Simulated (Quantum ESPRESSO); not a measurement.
# TePb (Fm-3m): converging a phonon run, part 3 of 5

Aim: how the phonons of TePb (Fm-3m) move with one setting, and at what cost.

Quantum ESPRESSO 7.5; DFT LDA, scalar-relativistic, plane waves, GBRV ultrasoft pseudopotentials.

So far. Step 6 (Zone-centre analysis): The rule also moves an optical mode by 0.3 cm⁻¹. Step 7 (The LO-TO splitting (1 0 0)): The field moves one mode, from 33 to 95 cm⁻¹; the others stay. The relaxed cell has a = 6.374 Å (conventional setting).

## Step 10: Ground state, k mesh 3×3×3

The input, scf.in:

```
&CONTROL
  calculation = 'scf'
  prefix      = 'x'
  outdir      = './tmp'
  pseudo_dir  = './pseudo'
  tprnfor     = .true.
  tstress     = .true.
/
&SYSTEM
  ibrav       = 0
  nat         = 2
  ntyp        = 2
  ecutwfc     = 40.0
  ecutrho     = 240.0
  occupations = 'fixed'
  nbnd        = 12
/
&ELECTRONS
  conv_thr         = 1.0d-12
  mixing_beta      = 0.7
  electron_maxstep = 100
/
ATOMIC_SPECIES
 Te    127.6000  Te.upf
 Pb    207.2000  Pb.upf
CELL_PARAMETERS angstrom
    -3.186939221    0.000000000    3.186939221
     0.000000000    3.186939221    3.186939221
    -3.186939221    3.186939221    0.000000000
ATOMIC_POSITIONS crystal
 Te     0.500000000   0.500000000   0.500000000
 Pb     0.000000000   0.000000000   0.000000000
K_POINTS automatic
 3 3 3 0 0 0
```

Started as:

```
> OMP_NUM_THREADS=1 mpirun -n 2 pw.x -nk 2 -in scf.in > scf.out
```

The log of the run:

```text
[banners, grids, parts of the stress and lines that vanish by symmetry left out]
[banner, memory and clock lines left out]
Program PWSCF v.7.5

[...]
kinetic-energy cutoff     =      40.0000  Ry
     charge density cutoff     =     240.0000  Ry
     scf convergence threshold =      1.0E-12
[...]
Exchange-correlation= SLA  PZ   NOGX NOGC
                           (   1   1   0   0   0   0   0)
[...]
48 Sym. Ops., with inversion, found
[...]
number of k points=     4
[...]
End of self-consistent calculation
[...]
highest occupied, lowest unoccupied level (ev):     7.2970    9.0826
!    total energy              =    -190.62809332 Ry
[...]
convergence has been achieved in  14 iterations
[...]
atom    1 type  1   force =     0.00000000   -0.00000000    0.00000000
     atom    2 type  2   force =    -0.00000000    0.00000000   -0.00000000
     Total force =     0.000000     Total SCF correction =     0.000000
[...]
total   stress  (Ry/bohr**3)                   (kbar)     P=       -0.70
[...]
XML data file, charge density, pseudopotentials, collected wavefunctions
```

Wall time 4.2 s (2 MPI ranks of Intel Xeon Platinum 8488C (Sapphire Rapids), shared host); 8 s of CPU time.

## Step 11: Linear response at Γ, k mesh 3×3×3

It starts from a fresh copy of the ground state of step 10.

The input, ph.in:

```
phonons
&INPUTPH
  prefix = 'x'
  outdir = './tmp'
  fildyn = 's.dyn'
  tr2_ph = 1.0d-18
  epsil  = .true.
/
0.000000000000 0.000000000000 0.000000000000
```

Started as:

```
> OMP_NUM_THREADS=1 mpirun -n 2 ph.x -nk 2 -in ph.in > ph.out
```

The log of the run:

```text
[banners, grids, parts of the stress and lines that vanish by symmetry left out]
[banner, memory and clock lines left out]
Program PHONON v.7.5

[...]
Exchange-correlation= PZ
                           (   1   1   0   0   0   0   0)
[...]
kinetic-energy cut-off    =      40.0000  Ry
     charge density cut-off    =     240.0000  Ry
     convergence threshold     =      1.0E-18
[...]
Exchange-correlation= PZ
                           (   1   1   0   0   0   0   0)
[...]
q = (   0.0000000   0.0000000   0.0000000 )
     49 Sym.Ops. (with q -> -q+G )
     G cutoff =  440.9880  (  27317 G-vectors)     FFT grid: ( 45, 45, 45)
     G cutoff =  293.9920  (  15009 G-vectors)  smooth grid: ( 36, 36, 36)
     number of k points=     4
[...]
Mode symmetry, O_h (m-3m)  point group:
[...]
Dielectric constant
[...]
End of electric fields calculation
          Dielectric constant in cartesian axis
[...]
Ey  (       -0.00000       -3.43513        0.00000 )
      Ez  (       -0.00000       -0.00000       -3.43513 )
           atom    2  Pb    Mean Z*:        5.30768
      Ex  (        5.30768        0.00000       -0.00000 )
      Ey  (        0.00000        5.30768       -0.00000 )
      Ez  (       -0.00000       -0.00000        5.30768 )
          Effective charges Sum: Mean:        1.87255
[...]
Effective charges (d Force / dE) in cartesian axis with asr applied:
           atom    1  Te    Mean Z*:       -4.37140
[...]
atom    2  Pb    Mean Z*:        4.37140
[...]
q = (    0.000000000   0.000000000   0.000000000 )
[...]
freq (    1) =      -0.804452 [THz] =     -26.833628 [cm-1]
     freq (    2) =      -0.804452 [THz] =     -26.833628 [cm-1]
     freq (    3) =      -0.804452 [THz] =     -26.833628 [cm-1]
     freq (    4) =      -0.141407 [THz] =      -4.716846 [cm-1]
     freq (    5) =      -0.141407 [THz] =      -4.716846 [cm-1]
     freq (    6) =      -0.141407 [THz] =      -4.716846 [cm-1]
[...]
Mode symmetry, O_h (m-3m)  point group:
     freq (   1-   3) =        -26.8  [cm-1]   --> T_1u G_15  G_4- I
     freq (   4-   6) =         -4.7  [cm-1]   --> T_1u G_15  G_4- I
```

It took 24 s on 2 MPI ranks; 48 s of CPU time.

## Step 12: Ground state, k mesh 4×4×4

scf.in: that of step 10 with these lines changed.

```diff
@@ -33,2 +33,2 @@
 K_POINTS automatic
- 3 3 3 0 0 0
+ 4 4 4 0 0 0
```

Started as:

```
> OMP_NUM_THREADS=1 mpirun -n 2 pw.x -nk 2 -in scf.in > scf.out
```

The log of the run:

```text
[banners, grids, parts of the stress and lines that vanish by symmetry left out]
[banner, memory and clock lines left out]
Program PWSCF v.7.5

[...]
kinetic-energy cutoff     =      40.0000  Ry
     charge density cutoff     =     240.0000  Ry
     scf convergence threshold =      1.0E-12
[...]
Exchange-correlation= SLA  PZ   NOGX NOGC
                           (   1   1   0   0   0   0   0)
[...]
48 Sym. Ops., with inversion, found
[...]
number of k points=     8
[...]
c_bands:  3 eigenvalues not converged
[...]
End of self-consistent calculation
[...]
highest occupied, lowest unoccupied level (ev):     7.7407    8.2712
!    total energy              =    -190.62330322 Ry
[...]
convergence has been achieved in  16 iterations
[...]
atom    1 type  1   force =     0.00000000    0.00000000   -0.00000000
     atom    2 type  2   force =     0.00000000    0.00000000   -0.00000000
     Total force =     0.000000     Total SCF correction =     0.000000
[...]
total   stress  (Ry/bohr**3)                   (kbar)     P=        0.35
[...]
XML data file, charge density, pseudopotentials, collected wavefunctions
```

It took 5.3 s on 2 MPI ranks.

## Step 13: Zone-centre response, k mesh 4×4×4

It starts from a fresh copy of the ground state of step 12.

ph.in is that of step 11.

Started as:

```
> OMP_NUM_THREADS=1 mpirun -n 2 ph.x -nk 2 -in ph.in > ph.out
```

The log of the run:

```text
[banners, grids, parts of the stress and lines that vanish by symmetry left out]
[banner, memory and clock lines left out]
Program PHONON v.7.5

[...]
Exchange-correlation= PZ
                           (   1   1   0   0   0   0   0)
[...]
kinetic-energy cut-off    =      40.0000  Ry
     charge density cut-off    =     240.0000  Ry
     convergence threshold     =      1.0E-18
[...]
Exchange-correlation= PZ
                           (   1   1   0   0   0   0   0)
[...]
q = (   0.0000000   0.0000000   0.0000000 )
     49 Sym.Ops. (with q -> -q+G )
     G cutoff =  440.9880  (  27317 G-vectors)     FFT grid: ( 45, 45, 45)
     G cutoff =  293.9920  (  15009 G-vectors)  smooth grid: ( 36, 36, 36)
     number of k points=     8
[...]
Mode symmetry, O_h (m-3m)  point group:
[...]
Dielectric constant
[...]
End of electric fields calculation
          Dielectric constant in cartesian axis
[...]
Ey  (       -0.00000       -5.44972        0.00000 )
      Ez  (       -0.00000        0.00000       -5.44972 )
           atom    2  Pb    Mean Z*:        4.80555
      Ex  (        4.80555        0.00000        0.00000 )
      Ey  (        0.00000        4.80555        0.00000 )
      Ez  (        0.00000        0.00000        4.80555 )
          Effective charges Sum: Mean:       -0.64417
[...]
Effective charges (d Force / dE) in cartesian axis with asr applied:
           atom    1  Te    Mean Z*:       -5.12764
[...]
atom    2  Pb    Mean Z*:        5.12764
[...]
q = (    0.000000000   0.000000000   0.000000000 )
[...]
freq (    1) =      -1.354396 [THz] =     -45.177788 [cm-1]
     freq (    2) =      -1.354396 [THz] =     -45.177788 [cm-1]
     freq (    3) =      -1.354396 [THz] =     -45.177788 [cm-1]
     freq (    4) =      -0.143107 [THz] =      -4.773546 [cm-1]
     freq (    5) =      -0.143107 [THz] =      -4.773546 [cm-1]
     freq (    6) =      -0.143107 [THz] =      -4.773546 [cm-1]
[...]
Mode symmetry, O_h (m-3m)  point group:
     freq (   1-   3) =        -45.2  [cm-1]   --> T_1u G_15  G_4- I
     freq (   4-   6) =         -4.8  [cm-1]   --> T_1u G_15  G_4- I
```

Wall time 34 s (2 MPI ranks); 67 s of CPU time.

## Step 14: Linear response at Γ, k mesh 6×6×6

It starts from a fresh copy of the ground state of step 4.

ph.in is that of step 13.

The log of the run:

```text
[banners, grids, parts of the stress and lines that vanish by symmetry left out]
[banner, memory and clock lines left out]
Program PHONON v.7.5

[...]
Exchange-correlation= PZ
                           (   1   1   0   0   0   0   0)
[...]
kinetic-energy cut-off    =      40.0000  Ry
     charge density cut-off    =     240.0000  Ry
     convergence threshold     =      1.0E-18
[...]
Exchange-correlation= PZ
                           (   1   1   0   0   0   0   0)
[...]
q = (   0.0000000   0.0000000   0.0000000 )
     49 Sym.Ops. (with q -> -q+G )
     G cutoff =  440.9880  (  27317 G-vectors)     FFT grid: ( 45, 45, 45)
     G cutoff =  293.9920  (  15009 G-vectors)  smooth grid: ( 36, 36, 36)
     number of k points=    16
[...]
Mode symmetry, O_h (m-3m)  point group:
[...]
Dielectric constant
[...]
End of electric fields calculation
          Dielectric constant in cartesian axis
[...]
Ey  (       -0.00000       -5.72971        0.00000 )
      Ez  (        0.00000        0.00000       -5.72971 )
           atom    2  Pb    Mean Z*:        5.66095
      Ex  (        5.66095       -0.00000        0.00000 )
      Ey  (       -0.00000        5.66095       -0.00000 )
      Ez  (        0.00000       -0.00000        5.66095 )
          Effective charges Sum: Mean:       -0.06876
[...]
Effective charges (d Force / dE) in cartesian axis with asr applied:
           atom    1  Te    Mean Z*:       -5.69533
[...]
atom    2  Pb    Mean Z*:        5.69533
[...]
q = (    0.000000000   0.000000000   0.000000000 )
[...]
freq (    1) =      -0.142093 [THz] =      -4.739717 [cm-1]
     freq (    2) =      -0.142093 [THz] =      -4.739717 [cm-1]
     freq (    3) =      -0.142093 [THz] =      -4.739717 [cm-1]
     freq (    4) =       0.987901 [THz] =      32.952837 [cm-1]
     freq (    5) =       0.987901 [THz] =      32.952837 [cm-1]
     freq (    6) =       0.987901 [THz] =      32.952837 [cm-1]
[...]
Mode symmetry, O_h (m-3m)  point group:
     freq (   1-   3) =         -4.7  [cm-1]   --> T_1u G_15  G_4- I
     freq (   4-   6) =         33.0  [cm-1]   --> T_1u G_15  G_4- I
```

Run time: 55 s. Hardware: 2 MPI ranks.

The highest optical mode without the LO-TO term lies at 33.0 cm⁻¹, +78.1 from the run before.

## Step 15: Ground state, k mesh 8×8×8

scf.in: that of step 12 with these lines changed.

```diff
@@ -33,2 +33,2 @@
 K_POINTS automatic
- 4 4 4 0 0 0
+ 8 8 8 0 0 0
```

Started as:

```
> OMP_NUM_THREADS=1 mpirun -n 2 pw.x -nk 2 -in scf.in > scf.out
```

The log of the run:

```text
[banners, grids, parts of the stress and lines that vanish by symmetry left out]
[banner, memory and clock lines left out]
Program PWSCF v.7.5

[...]
kinetic-energy cutoff     =      40.0000  Ry
     charge density cutoff     =     240.0000  Ry
     scf convergence threshold =      1.0E-12
[...]
Exchange-correlation= SLA  PZ   NOGX NOGC
                           (   1   1   0   0   0   0   0)
[...]
48 Sym. Ops., with inversion, found
[...]
number of k points=    29
[...]
c_bands:  3 eigenvalues not converged
     c_bands:  2 eigenvalues not converged
     c_bands:  2 eigenvalues not converged
     c_bands:  4 eigenvalues not converged
[...]
c_bands:  4 eigenvalues not converged
     c_bands:  4 eigenvalues not converged
[...]
End of self-consistent calculation
[...]
highest occupied, lowest unoccupied level (ev):     7.7436    8.2740
!    total energy              =    -190.62395546 Ry
[...]
convergence has been achieved in  15 iterations
[...]
atom    1 type  1   force =    -0.00000000    0.00000000   -0.00000000
     atom    2 type  2   force =     0.00000000    0.00000000    0.00000000
     Total force =     0.000000     Total SCF correction =     0.000000
[...]
total   stress  (Ry/bohr**3)                   (kbar)     P=        0.03
[...]
XML data file, charge density, pseudopotentials, collected wavefunctions
```

The job ended after 9.5 s (2 MPI ranks).

## Step 16: Zone-centre response, k mesh 8×8×8

It starts from a fresh copy of the ground state of step 15.

ph.in is that of step 14.

Started as:

```
> OMP_NUM_THREADS=1 mpirun -n 2 ph.x -nk 2 -in ph.in > ph.out
```

The log of the run:

```text
[banners, grids, parts of the stress and lines that vanish by symmetry left out]
[banner, memory and clock lines left out]
Program PHONON v.7.5

[...]
Exchange-correlation= PZ
                           (   1   1   0   0   0   0   0)
[...]
kinetic-energy cut-off    =      40.0000  Ry
     charge density cut-off    =     240.0000  Ry
     convergence threshold     =      1.0E-18
[...]
Exchange-correlation= PZ
                           (   1   1   0   0   0   0   0)
[...]
q = (   0.0000000   0.0000000   0.0000000 )
     49 Sym.Ops. (with q -> -q+G )
     G cutoff =  440.9880  (  27317 G-vectors)     FFT grid: ( 45, 45, 45)
     G cutoff =  293.9920  (  15009 G-vectors)  smooth grid: ( 36, 36, 36)
     number of k points=    29
[...]
Mode symmetry, O_h (m-3m)  point group:
[...]
Dielectric constant
[...]
End of electric fields calculation
          Dielectric constant in cartesian axis
[...]
Ey  (       -0.00000       -5.99842        0.00000 )
      Ez  (       -0.00000        0.00000       -5.99842 )
           atom    2  Pb    Mean Z*:        5.92936
      Ex  (        5.92936       -0.00000       -0.00000 )
      Ey  (       -0.00000        5.92936        0.00000 )
      Ez  (       -0.00000        0.00000        5.92936 )
          Effective charges Sum: Mean:       -0.06906
[...]
Effective charges (d Force / dE) in cartesian axis with asr applied:
           atom    1  Te    Mean Z*:       -5.96389
[...]
atom    2  Pb    Mean Z*:        5.96389
[...]
q = (    0.000000000   0.000000000   0.000000000 )
[...]
freq (    1) =      -0.142102 [THz] =      -4.740007 [cm-1]
     freq (    2) =      -0.142102 [THz] =      -4.740007 [cm-1]
     freq (    3) =      -0.142102 [THz] =      -4.740007 [cm-1]
     freq (    4) =       1.274720 [THz] =      42.520089 [cm-1]
     freq (    5) =       1.274720 [THz] =      42.520089 [cm-1]
     freq (    6) =       1.274720 [THz] =      42.520089 [cm-1]
[...]
Mode symmetry, O_h (m-3m)  point group:
     freq (   1-   3) =         -4.7  [cm-1]   --> T_1u G_15  G_4- I
     freq (   4-   6) =         42.5  [cm-1]   --> T_1u G_15  G_4- I
```

Wall time 96 s (2 MPI ranks); 3.2 min of CPU time.

The highest optical mode without the LO-TO term lies at 42.5 cm⁻¹, +9.6 from the run before.

## Step 17: Self-consistent run for the response, k mesh 10×10×10

scf.in: that of step 15 with these lines changed.

```diff
@@ -33,2 +33,2 @@
 K_POINTS automatic
- 8 8 8 0 0 0
+ 10 10 10 0 0 0
```

Started as:

```
> OMP_NUM_THREADS=1 mpirun -n 2 pw.x -nk 2 -in scf.in > scf.out
```

The log of the run:

```text
[banners, grids, parts of the stress and lines that vanish by symmetry left out]
[banner, memory and clock lines left out]
Program PWSCF v.7.5

[...]
kinetic-energy cutoff     =      40.0000  Ry
     charge density cutoff     =     240.0000  Ry
     scf convergence threshold =      1.0E-12
[...]
Exchange-correlation= SLA  PZ   NOGX NOGC
                           (   1   1   0   0   0   0   0)
[...]
48 Sym. Ops., with inversion, found
[...]
number of k points=    47
[...]
c_bands:  2 eigenvalues not converged
     c_bands:  2 eigenvalues not converged
     c_bands:  4 eigenvalues not converged
     c_bands:  2 eigenvalues not converged
[...]
c_bands:  3 eigenvalues not converged
     c_bands:  3 eigenvalues not converged
[...]
End of self-consistent calculation
[...]
highest occupied, lowest unoccupied level (ev):     7.7435    8.2742
!    total energy              =    -190.62398058 Ry
[...]
convergence has been achieved in  15 iterations
[...]
atom    1 type  1   force =     0.00000000    0.00000000   -0.00000000
     atom    2 type  2   force =     0.00000000    0.00000000   -0.00000000
     Total force =     0.000000     Total SCF correction =     0.000000
[...]
total   stress  (Ry/bohr**3)                   (kbar)     P=       -0.09
[...]
XML data file, charge density, pseudopotentials, collected wavefunctions
```

Run time: 14 s. Hardware: 2 MPI ranks.

## Step 18: Linear response at Γ, k mesh 10×10×10

It starts from a fresh copy of the ground state of step 17.

ph.in is that of step 16.

Started as:

```
> OMP_NUM_THREADS=1 mpirun -n 2 ph.x -nk 2 -in ph.in > ph.out
```

The log of the run:

```text
[banners, grids, parts of the stress and lines that vanish by symmetry left out]
[banner, memory and clock lines left out]
Program PHONON v.7.5

[...]
Exchange-correlation= PZ
                           (   1   1   0   0   0   0   0)
[...]
kinetic-energy cut-off    =      40.0000  Ry
     charge density cut-off    =     240.0000  Ry
     convergence threshold     =      1.0E-18
[...]
Exchange-correlation= PZ
                           (   1   1   0   0   0   0   0)
[...]
q = (   0.0000000   0.0000000   0.0000000 )
     49 Sym.Ops. (with q -> -q+G )
     G cutoff =  440.9880  (  27317 G-vectors)     FFT grid: ( 45, 45, 45)
     G cutoff =  293.9920  (  15009 G-vectors)  smooth grid: ( 36, 36, 36)
     number of k points=    47
[...]
Mode symmetry, O_h (m-3m)  point group:
[...]
Dielectric constant
[...]
End of electric fields calculation
          Dielectric constant in cartesian axis
[...]
Ey  (       -0.00000       -6.03221        0.00000 )
      Ez  (       -0.00000       -0.00000       -6.03221 )
           atom    2  Pb    Mean Z*:        6.02112
      Ex  (        6.02112       -0.00000        0.00000 )
      Ey  (       -0.00000        6.02112        0.00000 )
      Ez  (        0.00000        0.00000        6.02112 )
          Effective charges Sum: Mean:       -0.01109
[...]
Effective charges (d Force / dE) in cartesian axis with asr applied:
           atom    1  Te    Mean Z*:       -6.02667
[...]
atom    2  Pb    Mean Z*:        6.02667
[...]
q = (    0.000000000   0.000000000   0.000000000 )
[...]
freq (    1) =      -0.142200 [THz] =      -4.743292 [cm-1]
     freq (    2) =      -0.142200 [THz] =      -4.743292 [cm-1]
     freq (    3) =      -0.142200 [THz] =      -4.743292 [cm-1]
     freq (    4) =       1.370991 [THz] =      45.731335 [cm-1]
     freq (    5) =       1.370991 [THz] =      45.731335 [cm-1]
     freq (    6) =       1.370991 [THz] =      45.731335 [cm-1]
[...]
Mode symmetry, O_h (m-3m)  point group:
     freq (   1-   3) =         -4.7  [cm-1]   --> T_1u G_15  G_4- I
     freq (   4-   6) =         45.7  [cm-1]   --> T_1u G_15  G_4- I
```

Elapsed: 2.4 min, on 2 MPI ranks; 4.8 min of CPU time.

The highest optical mode without the LO-TO term lies at 45.7 cm⁻¹, +3.2 from the run before.

## Step 19: The series together: k divisions

No sum rule. Series, by row:

```tsv
k divisions (longest)	mode 1 (cm⁻¹)	mode 2 (cm⁻¹)	mode 3 (cm⁻¹)	mode 4 (cm⁻¹)	mode 5 (cm⁻¹)	mode 6 (cm⁻¹)	mean ε∞	pressure (GPa)	CPU time (s)
2	-223.2	-223.2	-223.2	-5.12	-5.12	-5.12	935.9	8.59	58.1
3	-26.83	-26.83	-26.83	-4.72	-4.72	-4.72	13.8	-0.07	55.7
4	-45.18	-45.18	-45.18	-4.77	-4.77	-4.77	63.24	0.03	77.1
6	-4.74	-4.74	-4.74	32.95	32.95	32.95	39.41	0.02	125.6
8	-4.74	-4.74	-4.74	42.52	42.52	42.52	36.62	0	210.3
10	-4.74	-4.74	-4.74	45.73	45.73	45.73	34.9	-0.01	318.3
```

Shifts of the modes along the series. Table of frequency less that of the tightest run, optical mode 1 by k divisions:

```tsv
k divisions	frequency less that of the tightest run, optical mode 1 (cm⁻¹)
2.00	-269
3.00	-72.6
4.00	-90.9
6.00	-12.8
8.00	-3.21
10.00	0
```

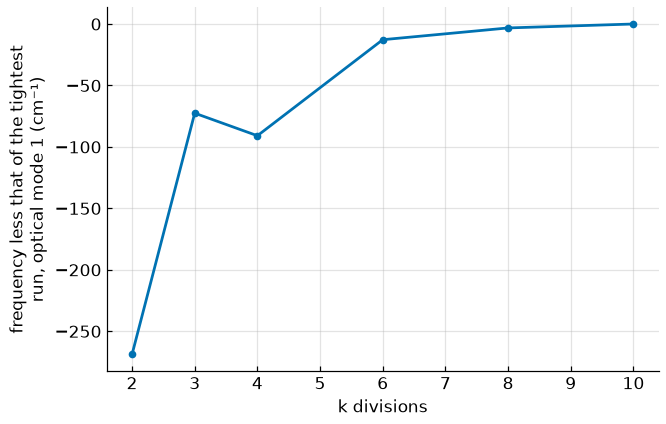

Frequency less that of the tightest run, optical mode 1, plotted against k divisions.

The loosest runs are far off; in its optical modes the run next to the reference lies 3.21 cm⁻¹ from it.

(Continued in part 4 of 5.)

[Host names and launcher messages were left out of these logs when they were recorded.]

[Logs are printed without paths, hosts, clocks, repeated set-up lines and the standing remarks that a program may print on its own settings, such as how far it seeks lower states.]

[Hosts, paths, dates, database ids (printed as entryN), source tags and the programs' standing remarks are cut or masked in the printed files.]
